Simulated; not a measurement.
# ZrPbO3: rattled cells, part 2 of 2

Aim: for ZrPbO3, compute energies and forces of randomly disturbed cells.

DFT r2SCAN, scalar-relativistic, plane waves, PAW.

**8. Point rms move = 0.256 Å**

Contents of input.yaml:

```yaml
crystal:
  lattice:
    - [4.208933, 0.0, 0.0]
    - [0.0, 4.208933, 0.0]
    - [0.0, 0.0, 4.208933]
  atoms:
    - { symbol: Zr, position: [0.0056577751, -0.0688906864, -0.0535221257] }
    - { symbol: Pb, position: [0.5151333427, 0.4774613783, 0.4950257337] }
    - { symbol: O, position: [0.4727255786, 0.047837573, -0.0249677225] }
    - { symbol: O, position: [0.014744911, 0.0017634609, 0.5200711441] }
    - { symbol: O, position: [-0.0082616074, 0.5418282742, 0.0633929704] }
basis:
  ecutwfc: 500
kpoints:
  mp_grid: { grid: [6, 6, 6] }
hamiltonian:
  xc: r2scan
scf:
  occupations: { method: gaussian, width: 0.05 }
output:
  forces: true
  stress: true
  eigenvalues: true
```

Launch:

```console
$ dft run input.yaml --threads 2 --pin off --max-ram 5120MiB --backend cpu --events-out ev --progress --plain --runs-dir out
```

What it wrote, shortened:

```text
[...]
SCF converged after 8 iterations
Free energy (F): -17825.025020 eV
[...]
E sigma→0 (E₀):  -17825.025020 eV
Fermi energy:    10.029220 eV
[...]
--- Forces (eV/Å), atoms counted from 1 ---
  atom   1  Zr    -0.85912605     9.40499760     3.92795966
  atom   2  Pb    -0.12766322    -1.22185553    -0.69478754
  atom   3  O      1.94083455     0.11442094     0.31808104
  atom   4  O     -0.47655596     0.46729558    -4.96840712
  atom   5  O     -0.47760678    -8.76465390     1.41713815
[...]
--- Stress (GPa, compression-positive) ---
       -2.372703       1.718317       0.495908
        1.718316      23.162097      -7.971924
        0.495909      -7.971920      15.191388
  P = ⅓ Tr σ = 11.9936 GPa (119.936 kbar)
--- Band table (eV; the first three rows and the last of 112) ---
  k-point 0: bands = ["-38.9520", "-17.7985", "-16.7670", "-16.3814", "-8.7195", "-8.2351", "-7.9454", "-7.7998", "-7.7670", "-7.7452", "-7.5276", "-7.1945", "2.2388", "5.6304", "6.0491", "6.3285", "6.5854", "6.7054", "7.4723", "7.5988", "7.7921", "8.4279", "14.0786", "14.8280", [...]
[...]
```

Run time: 10 s. Hardware: 2 threads of Intel Xeon 6975P-C (Granite Rapids), shared host; peak memory 0.63 GiB.

**9. Point rms move = 0.041 Å**

Contents of input.yaml:

```yaml
crystal:
  lattice:
    - [4.2882130371, -0.2935297689, -0.0776231079]
    - [-0.2935297689, 4.1409379287, -0.0048075484]
    - [-0.0776231079, -0.0048075484, 4.0104854097]
  atoms:
    - { symbol: Zr, position: [-0.0038622701, 0.0064802315, 0.0027244536] }
    - { symbol: Pb, position: [0.5028085809, 0.510210643, 0.4947173475] }
    - { symbol: O, position: [0.5024205901, -0.0130859136, 0.0002006934] }
    - { symbol: O, position: [-0.0042720211, -0.0003912908, 0.4965319197] }
    - { symbol: O, position: [0.0029051202, 0.49678633, 0.0058255858] }
basis:
  ecutwfc: 500
kpoints:
  mp_grid: { grid: [6, 6, 6] }
hamiltonian:
  xc: r2scan
scf:
  occupations: { method: gaussian, width: 0.05 }
output:
  forces: true
  stress: true
  eigenvalues: true
```

Launch:

```console
$ dft run input.yaml --threads 2 --pin off --max-ram 5120MiB --backend cpu --events-out ev --progress --plain --runs-dir out
```

What it wrote, shortened:

```text
Warning: RAYON_NUM_THREADS=2 ignored (pool sized by the plan → 2); use --threads N
[...]
[... 5 set-up lines as earlier in the session ...]
[...]
Crystal: 5 atoms, lattice volume = 70.844 Å³
Basis set: ecut = 500 eV, 1805 PW (Γ), exchange–correlation on 128×128×120 points (64 copies of the dense FFT grid, shifted against one another)
Bands: 27, of which v1, the nominal top of the filled ones, is band 22 counted from 1 (21 counted from 0)
[... 1 set-up line as earlier in the session ...]
Space group: P1 (ITA 1), of the structure as read, at distance tolerance 4.1e-5 Å
k-points: 112 of 216 (time reversal used)
[...]
SCF iter   1: F=—  HF=-17826.572708 eV  |F-HF|=—  |Δ(HF+E_count)|=         —  Δρ=1.19e-2  dr2=1.17e-1  dr2_τ=2.34e-1  ethr=1.77e-3  ⟨swp⟩=6.4  Hψ=13431  notcnv=0
[...]
SCF iter   9: F=-17826.631587 eV  HF=-17826.631587 eV  |F-HF|=3.82e-9  |Δ(HF+E_count)|=   4.12e-9  Δρ=2.72e-6  dr2=5.86e-9  dr2_τ=4.80e-10  ethr=2.27e-10  ⟨swp⟩=4.4  Hψ=9754  notcnv=0
[...]
SCF converged after 9 iterations
Free energy (F): -17826.631587 eV
[...]
E sigma→0 (E₀):  -17826.631587 eV
Fermi energy:    10.633976 eV
[...]
--- Forces (eV/Å), atoms counted from 1 ---
  atom   1  Zr     0.17016711    -0.23771866    -0.44318007
  atom   2  Pb    -0.05007144     0.19839093    -0.04574953
  atom   3  O     -0.14994247    -0.08304753    -0.02762635
  atom   4  O      0.04192604    -0.19815915     0.55914093
  atom   5  O     -0.01207795     0.32053698    -0.04258618
[...]
--- Stress (GPa, compression-positive) ---
       -3.780480      10.484955       2.494549
       10.484955       3.039986       0.289925
        2.494549       0.289926      12.415965
  P = ⅓ Tr σ = 3.8918 GPa (38.918 kbar)
--- Band table (eV; the first three rows and the last of 112) ---
[... band rows left out ...]
[...]
```

It took 11 s on 2 threads of Intel Xeon 6975P-C (Granite Rapids), shared host; peak memory 0.62 GiB.

**10. Point rms move = 0.162 Å**

Contents of input.yaml:

```yaml
crystal:
  lattice:
    - [3.8460204967, -0.0495730136, 0.095043718]
    - [-0.0495730136, 4.3444345972, -0.0604004089]
    - [0.095043718, -0.0604004089, 4.1939922892]
  atoms:
    - { symbol: Zr, position: [0.007912804, -0.0038362875, -0.0236467229] }
    - { symbol: Pb, position: [0.522127724, 0.4974026285, 0.4987257316] }
    - { symbol: O, position: [0.4682995932, 0.0045887329, -0.0322320777] }
    - { symbol: O, position: [0.0127048686, 0.0312649246, 0.513189236] }
    - { symbol: O, position: [-0.0110449897, 0.4705800014, 0.0439638329] }
basis:
  ecutwfc: 500
kpoints:
  mp_grid: { grid: [6, 6, 6] }
hamiltonian:
  xc: r2scan
scf:
  occupations: { method: gaussian, width: 0.05 }
output:
  forces: true
  stress: true
  eigenvalues: true
```

Launch:

```console
$ dft run input.yaml --threads 2 --pin off --max-ram 5120MiB --backend cpu --events-out ev --progress --plain --runs-dir out
```

What it wrote, shortened:

```text
[...]
SCF converged after 8 iterations
Free energy (F): -17825.861508 eV
[...]
E sigma→0 (E₀):  -17825.861508 eV
Fermi energy:    11.037485 eV
[...]
--- Forces (eV/Å), atoms counted from 1 ---
  atom   1  Zr    -4.42606298    -0.58176751     2.02669276
  atom   2  Pb     0.05578558    -0.57451544    -0.44207905
  atom   3  O      5.38832153    -0.35945934     0.32195607
  atom   4  O     -0.58862376    -0.27269147    -1.88752710
  atom   5  O     -0.42945066     1.78840542    -0.01905685
[...]
--- Stress (GPa, compression-positive) ---
       37.920788       1.043074      -2.057336
        1.043074      -3.348317       1.490427
       -2.057340       1.490428       7.170692
  P = ⅓ Tr σ = 13.9144 GPa (139.144 kbar)
--- Band table (eV; the first three rows and the last of 112) ---
  k-point 0: bands = ["-38.3427", "-16.4439", "-15.9303", "-15.8056", "-8.1942", "-7.7501", "-7.5204", "-6.5884", "-6.5628", "-6.5498", "-6.5111", "-6.2986", "3.4956", "6.6635", "6.8696", "7.6118", "8.1507", "8.2699", "8.5786", "8.7421", "9.1932", "9.7090", "14.2269", "14.4025", [...]
[...]
```

Run time: 9.6 s. Hardware: 2 threads of Intel Xeon 6975P-C (Granite Rapids), shared host; peak memory 0.62 GiB.

**11. rms move = 0.290 Å**

Contents of input.yaml:

```yaml
crystal:
  lattice:
    - [4.2730609994, -0.0475269493, 0.0156275414]
    - [-0.0475269493, 4.1795093765, -0.014118778]
    - [0.0156275414, -0.014118778, 4.1710242573]
  atoms:
    - { symbol: Zr, position: [-0.0229815147, 0.0525410388, -0.0854100902] }
    - { symbol: Pb, position: [0.5474024014, 0.4588264567, 0.5044209719] }
    - { symbol: O, position: [0.4908713334, -0.0244796291, 0.0465762742] }
    - { symbol: O, position: [-0.0347531924, -0.0369136657, 0.5307734902] }
    - { symbol: O, position: [0.0194609724, 0.5500257993, 0.0036393539] }
basis:
  ecutwfc: 500
kpoints:
  mp_grid: { grid: [6, 6, 6] }
hamiltonian:
  xc: r2scan
scf:
  occupations: { method: gaussian, width: 0.05 }
output:
  forces: true
  stress: true
  eigenvalues: true
```

Launch:

```console
$ dft run input.yaml --threads 2 --pin off --max-ram 5120MiB --backend cpu --events-out ev --progress --plain --runs-dir out
```

What it wrote, shortened:

```text
[...]
SCF converged after 9 iterations
Free energy (F): -17824.281006 eV
[...]
E sigma→0 (E₀):  -17824.281006 eV
Fermi energy:    10.146032 eV
[...]
--- Forces (eV/Å), atoms counted from 1 ---
  atom   1  Zr     1.41109025     0.36139269    13.57882030
  atom   2  Pb    -0.44675149     1.15608921    -1.48863719
  atom   3  O      0.25247531     1.43245453    -0.60067933
  atom   4  O     -0.51905618    -1.11519569   -11.16953225
  atom   5  O     -0.69776428    -1.83475426    -0.31996369
[...]
--- Stress (GPa, compression-positive) ---
       -5.129499      -0.594387       2.395433
       -0.594385      -1.600884       6.051008
        2.395436       6.051009      33.240723
  P = ⅓ Tr σ = 8.8368 GPa (88.368 kbar)
--- Band table (eV; the first three rows and the last of 112) ---
  k-point 0: bands = ["-39.3530", "-18.5544", "-16.6708", "-16.6488", "-8.6166", "-8.1278", "-8.0428", "-7.8675", "-7.8002", "-7.7693", "-7.4631", "-7.3768", "2.1068", "5.1980", "5.6122", "6.4222", "6.6966", "6.8364", "7.5768", "7.9548", "8.1068", "8.6917", "13.0399", "14.4525", [...]
[...]
```

Wall time 11 s (2 threads of Intel Xeon 6975P-C (Granite Rapids), shared host); peak memory 0.63 GiB.

**12. All points together**

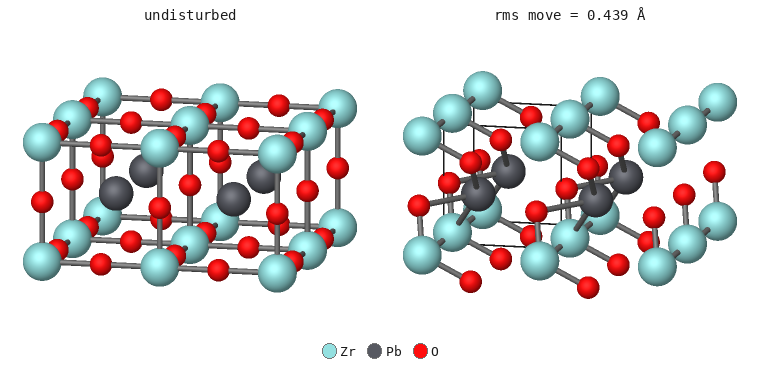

The undisturbed cell and the costliest point of the scan, at one scale, with neighbouring cells.

The scan, with free energies counted from the undisturbed cell:

| rms move (Å) | ΔE (meV/atom) | largest force (eV/Å) | shortest distance (Å) | pressure (GPa) | gap on the mesh (eV) |
| --- | --- | --- | --- | --- | --- |
| 0.000 | 0.0 | 0.00 | 2.10 | -5.6 | 2.73 |
| 0.041 | 85.0 | 0.59 | 1.98 | 3.9 | 1.91 |
| 0.057 | 15.5 | 0.62 | 2.02 | -6.7 | 2.66 |
| 0.059 | 13.3 | 1.20 | 1.98 | -4.7 | 2.68 |
| 0.162 | 239.0 | 5.41 | 1.77 | 13.9 | 2.14 |
| 0.256 | 406.3 | 10.23 | 1.71 | 12.0 | 2.50 |
| 0.290 | 555.1 | 13.66 | 1.64 | 8.8 | 2.01 |
| 0.324 | 400.1 | 9.79 | 1.76 | 12.5 | 2.37 |
| 0.439 | 785.8 | 10.87 | 1.73 | 12.6 | 1.78 |

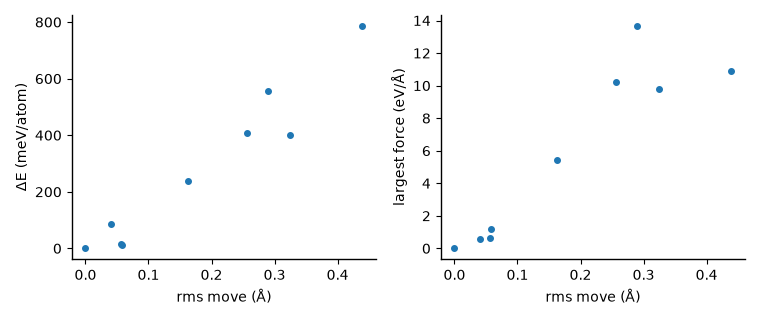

ΔE and largest force along the scan.

**13. Summary of results**

This closing draws on all 2 parts.

| quantity | value |
| --- | --- |
| costliest cell | 785.8 meV/atom at an rms move of 0.439 Å |

**Reading.** The cost runs from 13.3 to 785.8 meV/atom. Energy over the square of the rms move lies between 3.8 and 51.6 eV/Å² per atom; a harmonic solid under isotropic random moves would keep it roughly constant, while strain and close contacts change it. The gap on the mesh stays between 1.78 and 2.73 eV. Spin-orbit coupling is left out, which matters for the bands of Pb.
